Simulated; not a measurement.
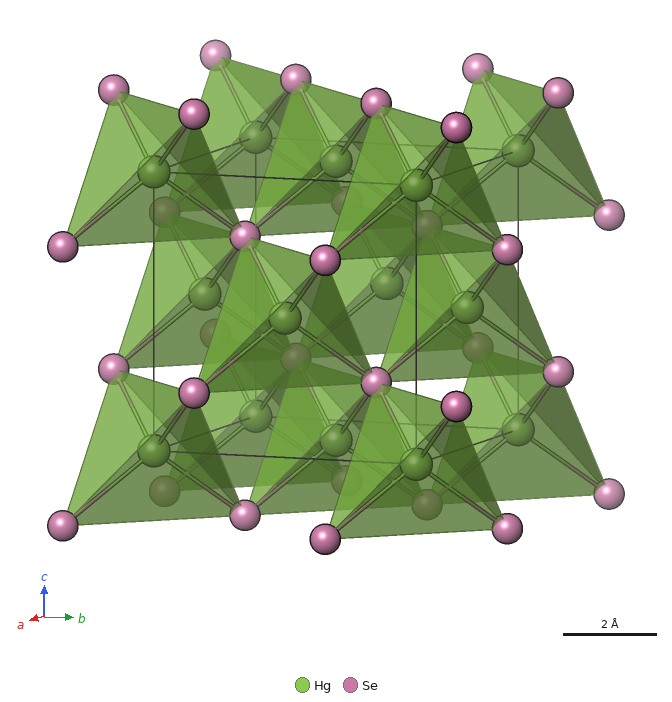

Figure 1. The structure (polyhedral view of the cell 4 times as large as that of the calculation, set on its symmetry axes, seen slightly off an axis; polyhedra are completed across the faces of the cell). An atom can appear more than once, as a periodic image.

## Single-point calculation of HgSe

HgSe (F-43m, 2 atoms in the cell), computed with DFT PBE + D3(BJ) with three-body term, scalar-relativistic, plane waves, PAW, no spin polarisation.

The structure derives from an entry of the Crystallography Open Database. It belongs to a series of runs on one base structure; here: volume 28.542 Å³/atom.

## Input file
```yaml
crystal:
  lattice:
    - [0.0, 3.0560615527, 3.0560615527]
    - [3.0560615527, 0.0, 3.0560615527]
    - [3.0560615527, 3.0560615527, 0.0]
  atoms:
    - { symbol: Hg, position: [0.0, 0.0, 0.0] }
    - { symbol: Se, position: [0.75, 0.75, 0.75] }
basis:
  ecutwfc: 420
  ecutrho_ratio: 4
kpoints:
  mp_grid: { grid: [6, 6, 6] }
hamiltonian:
  xc: pbe
  dispersion: d3bjatm
scf:
  occupations: { method: gaussian, width: 0.05 }
output:
  forces: true
  stress: true
  eigenvalues: true
```

Launched with:
```bash
dft run input.yaml --threads 4 --pin off --max-ram 8192MiB --backend cpu --events-out ev --progress --plain --runs-dir out
```

## Log
```
Engine: dft, aarch64-unknown-linux-gnu
Pseudopotentials: kind: paw
Pseudopotential: Hg, paw, valence charge 20, recommended cutoff 420 eV (normal), Hg.paw
Pseudopotential: Se, paw, valence charge 16, recommended cutoff 420 eV (normal), Se.paw
Functional definition: PBE
  parameter kappa = 0.804
  parameter beta = 0.06672455060314922
  exchange = pbe_x(kappa = kappa, mu = beta*pi^2/3)
  correlation = pbe_c(beta = beta)
Crystal: 2 atoms, lattice volume = 57.084 Å³
Basis set: ecut = 420 eV, 1139 PW (Γ), exchange–correlation on 60×60×60 points (8 copies of the dense FFT grid, shifted against one another)
Bands: 22, of which v1, the nominal top of the filled ones, is band 18 counted from 1 (17 counted from 0)
Symmetry: 24 space group operations
Space group: F-43m (ITA 216), of the structure as read, at distance tolerance 3.9e-5 Å
k-points: 16 of 216 (time reversal used)
Non-local potential: Hg, projectors of the file, l = 0: 3, l = 1: 2, l = 2: 2, l = 3: 1
Non-local potential: Se, projectors of the file, l = 0: 2, l = 1: 2, l = 2: 3, l = 3: 1
PAW form: soft (Blöchl's): semilocal exchange-correlation on the pseudo side does not see the compensation charge
PAW one-centre angular grid: Hg, 590 points (default); XC on 64 Gauss nodes
PAW one-centre angular grid: Se, 590 points (default); XC on 64 Gauss nodes
Initial density: superposition of atomic densities (neutral atoms: chi_scale 0, normalization atom), corrected by the library's trained network
Initial wavefunctions: pseudopotential atomic-orbital guess
Functional: x = pbe(κ = 0.804, μ = 0.2195149727645171), c = pbe(β = 0.06672455060314922)
SCF iter   1: F=—  HF=-19283.526533 eV  |F-HF|=—  |Δ(HF+E_count)|=         —  Δρ=1.15e-3  dr2=1.32e-3  ethr=1.77e-3  ⟨swp⟩=6.1  Hψ=1510  notcnv=0
preconditioner: auto → none  [insulator: Δε(μ)=0.809 eV  Ē_g=11.246 eV  σ=0.050 eV  W_gap=0.66  n_scr=14 (ndim 8)  ℏωp=20.9 eV  f_vac=0.199  D(μ)=0.29/eV (n_scr^D=0)  ε∞_Penn≈4.4]
SCF iter   2: F=—  HF=-19283.527268 eV  |F-HF|=—  |Δ(HF+E_count)|=   7.36e-4  Δρ=4.75e-4  dr2=1.34e-4  ethr=3.66e-6  ⟨swp⟩=2.0  Hψ=631  notcnv=0
SCF iter   3: F=—  HF=-19283.527333 eV  |F-HF|=—  |Δ(HF+E_count)|=   6.46e-5  Δρ=2.28e-4  dr2=2.91e-5  ethr=3.73e-7  ⟨swp⟩=2.3  Hψ=588  notcnv=0
SCF iter   4: F=—  HF=-19283.527374 eV  |F-HF|=—  |Δ(HF+E_count)|=   4.12e-5  Δρ=8.93e-5  dr2=5.29e-6  ethr=8.07e-8  ⟨swp⟩=2.0  Hψ=485  notcnv=0
SCF iter   5: F=—  HF=-19283.527383 eV  |F-HF|=—  |Δ(HF+E_count)|=   8.82e-6  Δρ=1.88e-5  dr2=2.01e-7  ethr=1.47e-8  ⟨swp⟩=2.0  Hψ=497  notcnv=0
SCF iter   6: F=-19283.527384 eV  HF=-19283.527384 eV  |F-HF|=3.36e-8  |Δ(HF+E_count)|=   5.26e-7  Δρ=5.95e-6  dr2=1.44e-8  ethr=2.78e-10  ⟨swp⟩=6.1  Hψ=1497  notcnv=0
SCF 1 converged in 6 iterations: F = -19283.527384 eV  dr2 = 1.44e-8
  greatest PAW one-centre occupation: 1.000 electrons in one spin orbital (limit 2), on the Hg atom at site 0 (counted from 0), in its partial waves of l = 0
```

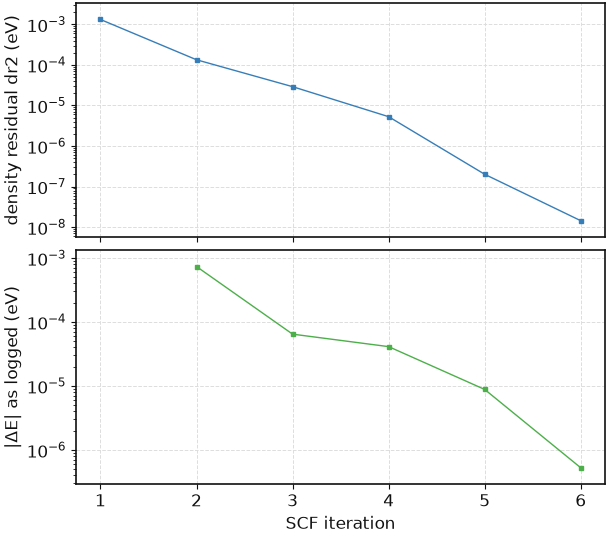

Figure 2. Convergence of the self-consistent field: density residual dr2 and size of the energy change against the SCF iteration. The residual falls at every step.

```
SCF converged after 6 iterations
Free energy (F): -19283.527384 eV
Harris-Foulkes:  -19283.527384 eV  (|F-HF|=3.36e-8)
Internal energy: -19283.527027 eV  (E = F + TS)
E sigma→0 (E₀):  -19283.527205 eV
Entropy (-TS):   -0.000357 eV (-0.179 meV/atom)
Fermi energy:    8.638575 eV
--- Per-component energies (eV) ---
  E_band       = -877.031114
  E_kinetic    = 722.000982
  E_local      = -5815.102989  (includes V_loc(G=0)·N_el)
  E_nonlocal   = -522.535611
  E_hartree    = 2660.305664
  E_xc         = -324.386448
  E_vxc        = -360.169743  (∫ρ·V_xc dr)
  E_paw        = -11855.706803  (= ΣΔE_a)
  E_vpaw       = -221.835624  (= ΣTr[D̂ρ^β])
  E_aug_tail   = 0.000348  (compensation charges beyond the density's cutoff)
  E_ewald      = -4147.481479
  E_disp       = -0.620691  (pairwise vdW)
  E_smearing   = -0.000357  (= −TS)
  E_closure    = 0.000000  (closes the sum)
  Σ components = -19283.527384   (vs F -19283.527384, Δ=0.00e0)
--- Forces (eV/Å), atoms counted from 1 ---
  atom   1  Hg    -0.00000000     0.00000000     0.00000000
  atom   2  Se     0.00000000     0.00000000    -0.00000000
  max |Σ_I F_I| component: 2.78e-17 eV/Å
--- Stress (GPa, compression-positive) ---
        1.814618      -0.000000      -0.000000
       -0.000000       1.814618       0.000000
       -0.000000       0.000000       1.814618
  P = ⅓ Tr σ = 1.8146 GPa (18.146 kbar)
--- Band table (eV; the first three rows and the last of 16) ---
  k-point 0: bands = ["-105.7887", "-54.2590", "-54.2590", "-54.2590", "-38.8314", "-38.8314", "-38.8314", "-38.8282", "-38.8282", "-4.7340", "1.5416", "1.5416", "1.5416", "2.2604", "2.2604", "7.6710", "8.6233", "8.6233", "8.6233", "14.1398", "14.1398", "14.1398"]
  k-point 1: bands = ["-105.7887", "-54.2591", "-54.2590", "-54.2590", "-38.8314", "-38.8314", "-38.8314", "-38.8281", "-38.8281", "-4.6233", "1.5914", "1.5914", "1.6008", "2.2581", "2.2581", "6.3381", "8.3649", "8.3649", "9.4386", "13.7447", "14.4840", "14.4840"]
  k-point 2: bands = ["-105.7887", "-54.2593", "-54.2590", "-54.2590", "-38.8315", "-38.8314", "-38.8314", "-38.8281", "-38.8281", "-4.3920", "1.6764", "1.6764", "1.9317", "2.2788", "2.2788", "4.4930", "7.8972", "7.8972", "9.7577", "14.6041", "14.8650", "14.8650"]
  k-point 15: bands = ["-105.7887", "-54.2593", "-54.2592", "-54.2592", "-38.8315", "-38.8314", "-38.8313", "-38.8281", "-38.8281", "-4.1162", "1.7997", "1.9480", "2.0981", "2.2961", "2.7969", "3.4666", "6.0650", "6.2915", "11.9791", "12.8663", "15.8465", "16.3528"]
```

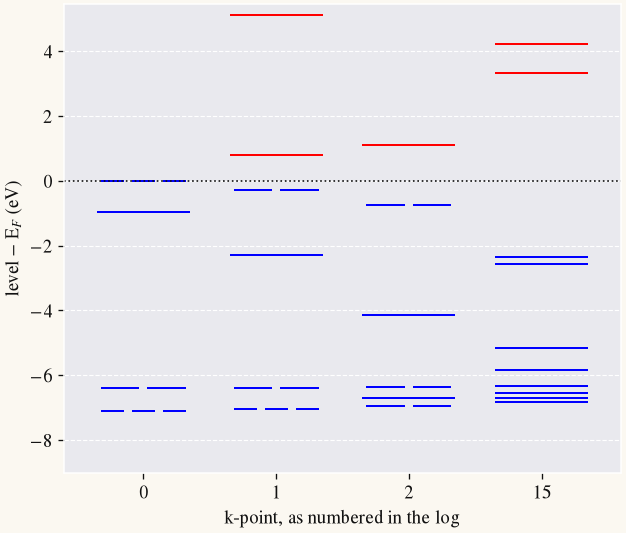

Figure 3. Kohn–Sham levels near the Fermi level (dotted) at the few k-points that the log prints; levels within 0.02 eV of each other stand side by side. The system is metallic on the full mesh.

## Summary

- outcome: converged
- space group (tolerance 0.01 Å): F-43m (216)
- electrons treated: 36
- free energy: −19283.5274 eV
- dispersion energy: −0.6207 eV
- Fermi energy: 8.639 eV
- gap on the k-point mesh: none (metallic)
- pressure: 1.81 GPa
- largest force (length of the vector): under 0.001 eV/Å
- hardware: 4 threads of Arm Neoverse V1, 24 GiB of memory available, shared host
- wall time: 0.65 s (CPU time 1.9 s)
- peak memory: 0.34 GiB

## Remarks

Spin–orbit coupling is left out, which matters for Hg.
